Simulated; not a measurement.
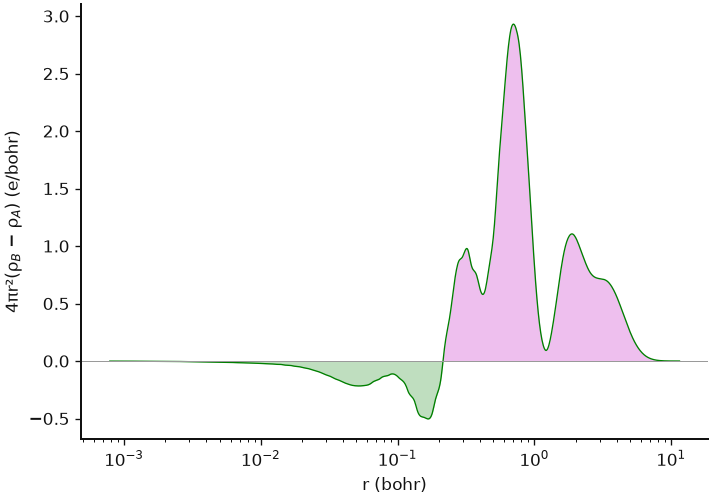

Two charge states of gadolinium were computed: Gd⁵⁺ in [Xe] 4f4 6s1 (high spin); Gd⁺ in [Kr] 4d10 4f7 5s2 5p5 5d1 6s2 (high spin). Method: scalar-relativistic Kohn-Sham, r2SCAN, spin-polarised, spherical densities, finite nucleus; computed with the in-house radial solver.

The plot shows the radial density of run B less that of run A; on the logarithmic r axis, areas aren't charges.

Assign A and B and describe the change of the density.

A is Gd⁵⁺ in [Xe] 4f4 6s1 (high spin); B is Gd⁺ in [Kr] 4d10 4f7 5s2 5p5 5d1 6s2 (high spin). B holds 4.1 electrons more than A where the difference is positive (most at r = 0.70 bohr) and hardly less anywhere, a net change of +4. The energy of B less that of A is −160.6 eV.

Of two timed runs behind this, the shorter took 0.28 s of wall time and the longer 0.33 s, on one thread (processor not recorded).
